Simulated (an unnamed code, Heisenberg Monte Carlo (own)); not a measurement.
# EuH2: checking a spin model with pencil and paper

Task: from a short table of exchange couplings for EuH2, derive the molecular field and what follows from it.

Calculated with the unnamed code; PBEsol with U = 6 eV on Eu f; plane-wave spin-polarised DFT, collinear, default PAW files, exchange couplings from one run's states.

In doubt: couplings from runs with rigid moments are approximate, which bears on exchange couplings and what follows from them.

### Step 1. The structure

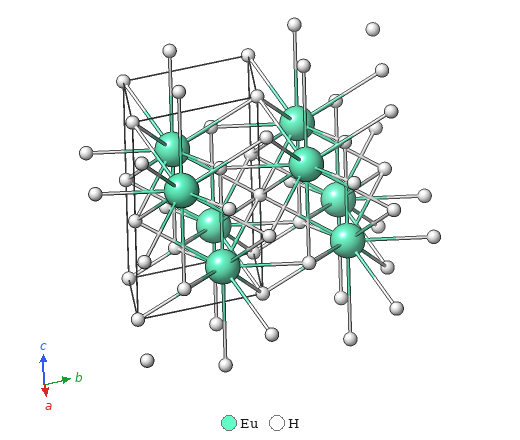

Start, viewed slightly off an axis; europium green, hydrogen white. 2×2×1 cells are drawn. Bonds to atoms that aren't drawn are left out. Some periodic images of atoms are drawn too.

Coordinates:

```cif
data_structure
_symmetry_space_group_name_H-M 'P6_3/mmc'
_symmetry_Int_Tables_number 194
_cell_length_a 4.0006
_cell_length_b 4.0006
_cell_length_c 5.4827
_cell_angle_alpha 90.000
_cell_angle_beta 90.000
_cell_angle_gamma 120.000
_cell_volume 75.99
loop_
_atom_site_label
_atom_site_type_symbol
_atom_site_symmetry_multiplicity
_atom_site_Wyckoff_symbol
_atom_site_fract_x
_atom_site_fract_y
_atom_site_fract_z
_atom_site_occupancy
Eu1 Eu 2 c 0.33333 0.66667 0.25000 1
H1 H 2 d 0.66667 0.33333 0.25000 1
H2 H 2 a 0.00000 0.00000 0.00000 1
```

### Step 2. What the run gave

Input file input.yaml:

```yaml
crystal:
  lattice:
    - [4.0006060702, 0.0, 0.0]
    - [-2.0003030351, 3.4646264873, 0.0]
    - [0.0, 0.0, 5.48267556]
  atoms:
    - { symbol: Eu, position: [0.33333333, 0.66666667, 0.25], spin: 6.6 }
    - { symbol: Eu, position: [0.66666667, 0.33333333, 0.75], spin: 6.6 }
    - { symbol: H, position: [0.66666667, 0.33333333, 0.25] }
    - { symbol: H, position: [0.33333333, 0.66666667, 0.75] }
    - { symbol: H, position: [0.0, 0.0, 0.0] }
    - { symbol: H, position: [0.0, 0.0, 0.5] }
magnetization:
  spin_polarized: true
kpoints:
  mp_grid: { grid: [12, 12, 8] }
  band_path:
    path:
      - [0.0, 0.0, 0.0]
      - [0.5, 0.0, 0.0]
      - [0.3333333333, 0.3333333333, 0.0]
      - [0.0, 0.0, 0.0]
      - [0.0, 0.0, 0.5]
      - [0.5, 0.0, 0.5]
      - [0.3333333333, 0.3333333333, 0.5]
    npoints: 11
hamiltonian:
  xc: pbesol
  hubbard:
    sites: [{ species: Eu, l: f, u_eff: 6.0 }]
    projectors: ortho-atomic
scf:
  occupations: { method: fermi_dirac, width: 0.1 }
  lower_state_search: "off"
output:
  write_bands: true
  eigenstates:
    nscf_kmesh: { grid: [14, 14, 8] }
    top_band: c57
    exchange_couplings: { magnetic: [{ species: Eu }] }
checkpoint:
  read: ground.run
```

Command:

```
$ dft run input.yaml --threads 4 --pin off --max-ram 8192MiB --backend cpu --events-out ev --progress --plain --runs-dir out
```

Numbers of over 12 decimals in the logs are rounded to 6 here.

The log of the run:

```text
[...]
k-point 0 ↑: bands = [... 15 lower, 8.4834, 8.4834, 8.5464, 8.5464, 8.5706, 8.5706, 8.6202, 8.6941, ... 9 higher]
  k-point 1 ↑: bands = [... 15 lower, 8.5031, 8.5031, 8.5232, 8.5232, 8.6006, 8.6166, 8.6166, 8.6951, ... 9 higher]
  k-point 2 ↑: bands = [... 15 lower, 8.4603, 8.4603, 8.5739, 8.5739, 8.5739, 8.6614, 8.6614, 8.6977, ... 9 higher]
  k-point 94 ↓: bands = [... 15 lower, 14.6703, 15.2758, 15.2758, 18.0781, 18.0781, 18.6051, 18.6051, 18.9799, ... 9 higher]
Occupation matrices written to <dir>
[key lines of the parts left out:]
SCF converged after 2 iterations
Magnetization: 13.9998 μB (25.9999 up, 12.0001 down)
Free energy (F): -17394.258275 eV
Fermi energy:    10.419858 eV
```

The job ended after 17 min (4 threads of Arm Neoverse V1, shared host; peak memory 2.7 GiB).

This run about the ferromagnetic state, at constrained moments, gave the couplings below. The convention is E = −Σ J_ij e_i·e_j over ordered pairs of unit vectors, so every pair counts twice and J > 0 favours parallel moments. The Eu atoms that carry the moments see the same couplings, so one of them stands for all; s is +1 for neighbours whose moment is parallel in this state and −1 for opposed ones.

| distance (Å) | neighbours z | s | J (meV) |
| --- | --- | --- | --- |
| 3.58 | 6 | +1 | 1.76 |
| 4.00 | 6 | +1 | 0.13 |
| 5.37 | 6 | +1 | 0.0322 |
| 5.48 | 2 | +1 | 0.373 |
| 6.70 | 12 | +1 | 0.0425 |
| 6.79 | 12 | +1 | -0.0426 |
| 6.93 | 6 | +1 | 0.036 |
| 8.00 | 6 | +1 | 0.016 |
| 8.54 | 6 | +1 | 0.00222 |
| 8.77 | 12 | +1 | 0.0122 |
| 8.84 | 12 | +1 | 0.00873 |

Shells beyond 8.84 Å are left out: from this cut on the running sum stays, over the next shells, within 2.5 % of the sum out to 11.9 Å, so closeness to the program's value is partly built in; the exercise shows the formula.

### Step 3. The molecular field

Replace the neighbours of one spin by their thermal mean, ⟨e_j⟩ = s_j m ẑ. Since each pair enters the energy twice, the spin feels E = −h e_z with h = 2 J₀ m and J₀ = Σ z s J. A classical unit vector in this field has m = L(h/k_BT), and the Langevin function starts as L(x) ≈ x/3. A solution with m ≠ 0 first appears where 2 J₀/(3 k_BT) = 1.

| distance (Å) | z × s × J | term (meV) | running J₀ (meV) | 2 J₀/3k_B (K) |
| --- | --- | --- | --- | --- |
| 3.58 | 6 × (+1) × (1.76) | 10.6 | 10.6 | 81.7 |
| 4.00 | 6 × (+1) × (0.13) | 0.78 | 11.3 | 87.7 |
| 5.37 | 6 × (+1) × (0.0322) | 0.193 | 11.5 | 89.2 |
| 5.48 | 2 × (+1) × (0.373) | 0.746 | 12.3 | 95.0 |
| 6.70 | 12 × (+1) × (0.0425) | 0.51 | 12.8 | 98.9 |
| 6.79 | 12 × (+1) × (-0.0426) | -0.511 | 12.3 | 95.0 |
| 6.93 | 6 × (+1) × (0.036) | 0.216 | 12.5 | 96.7 |
| 8.00 | 6 × (+1) × (0.016) | 0.096 | 12.6 | 97.4 |
| 8.54 | 6 × (+1) × (0.00222) | 0.0133 | 12.6 | 97.5 |
| 8.77 | 12 × (+1) × (0.0122) | 0.146 | 12.7 | 98.6 |
| 8.84 | 12 × (+1) × (0.00873) | 0.105 | 12.9 | 99.5 |

With k_B = 0.08617 meV/K: T = 2 × 12.85 / (3 × 0.08617) = 99.5 K. The program, summing all shells, gives 104 K.

### Step 4. Energies of other orders

The energy of a collinear order is −Σ z s J a spin, with the signs s of that order. Summed by program over every pair out to 11.9 Å, against the free energies of self-consistent runs at a smearing of 0.1 eV (meV a magnetic atom, above «ferro ++»; q in fractions of the reciprocal vectors of the smallest cell):

| typed order | from the couplings | self-consistent | largest moment (μB) |
| --- | --- | --- | --- |
| antiferro q=(0,1/2,0) +−+− | 9.01 | 9.32 | 6.63 |
| antiferro q=(0,0,1/2) +−+− | 12.4 | 12.5 | 6.62 |
| antiferro q=(0,1/2,1/2) +−+− | 14.3 | 14.6 | 6.63 |
| antiferro q=(0,1/2,0) +−−+ | 16.1 | 16.2 | 6.63 |
| antiferro +− | 23.3 | 23.4 | 6.62 |

### Step 5. Summary of results

| Item | Value |
| --- | --- |
| J₀ from the table | 12.9 meV |
| mean-field temperature by hand | 99.5 K |
| mean-field temperature of the program | 104 K |

What this shows: The table gives J₀ = 12.9 meV and a mean-field temperature of 99.5 K, 4.2 % from the program's value. Summed by distance, the neighbours at 3.58 Å support the order most, with 10.6 meV. The couplings miss the energies of the other orders by up to 3 %; leaving out the last 1 Å of pairs moves the sums by up to 0.0598 meV. Fluctuations lower the estimate: 81.1 K by Tyablikov, 75.5 K by Monte Carlo (own code), smoothed heat-capacity peak and 83.0 K by its susceptibility peak, against 104 K in mean field.

Caveats: In sibling runs with other settings (the kind of rotation and the Hubbard U; 1 of 3 at rigid moments) the mean-field temperature, where this order stays the lowest by its couplings, runs from 79.4 to 257 K. This exercise is set only for crystals whose listed pairs give the program's mean-field value within 4 %, so that agreement is no test of the method. Temperatures are for classical spins of fixed length. Couplings of f moments are uncertain: rigid ones can be several times the constrained ones, and both can miss. Leaving out the upper third of the empty bands moves the rigid couplings of this run by 19 % of the largest, so the sums are far from converged. The cell is a computed entry of a database, at its computed volume; whether it is the phase that this substance takes at low temperature was not checked, so the results belong to this structure alone. The program's own search for lower states was off in the run that this rests on. The 4f shell is half filled, so it carries no orbital moment to first order.

[Logs and program files are shortened in this print: banners, set-up blocks, solver, clock and traceback lines can be left out without a mark of their own.]

[Logs are printed without paths, hosts, clocks, repeated set-up lines and the standing remarks that a program may print on its own settings, such as how far it seeks lower states.]

[Hosts, paths, dates, database ids (printed as entryN), source tags and the programs' standing remarks are cut or masked in the printed files.]

[Where a cell is said to come from a database of computed structures, the database is the Materials Project.]
